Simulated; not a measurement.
# Atoms in Tl₄S₃

Tl₄S₃ in the monoclinic space group P2₁/c, a = 7.613 Å, b = 12.606 Å, c = 7.800 Å and β = 104.0°. Cell and atoms were relaxed with LDA.

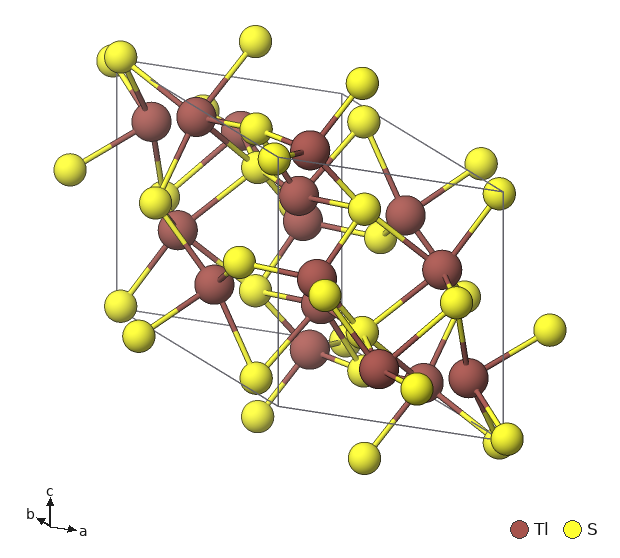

The frame is the conventional cell. Atoms beyond the cell are drawn where they complete the neighbours of those inside.

Of the 16 Tl atoms in the cell, 4 have four S neighbours, 2.49–2.57 Å away, at the corners of a distorted tetrahedron. 4 have five S neighbours, 2.93–3.09 Å away. The other 8 have four S neighbours, 2.82–3.32 Å away. Taken together, the bonds run through the whole crystal in three dimensions.

The conventional cell holds 4 formula units in 726.3 Å³, which makes a density of 8.36 g/cm³. Whether Tl₄S₃ takes this structure at room conditions isn't tested here.

The run (cell relaxation, LDA, Tl4S3, 28 atoms, k-mesh 4×2×4, cutoff 420 eV) took 6.3 min on 4 threads of Arm Neoverse V2, shared host.
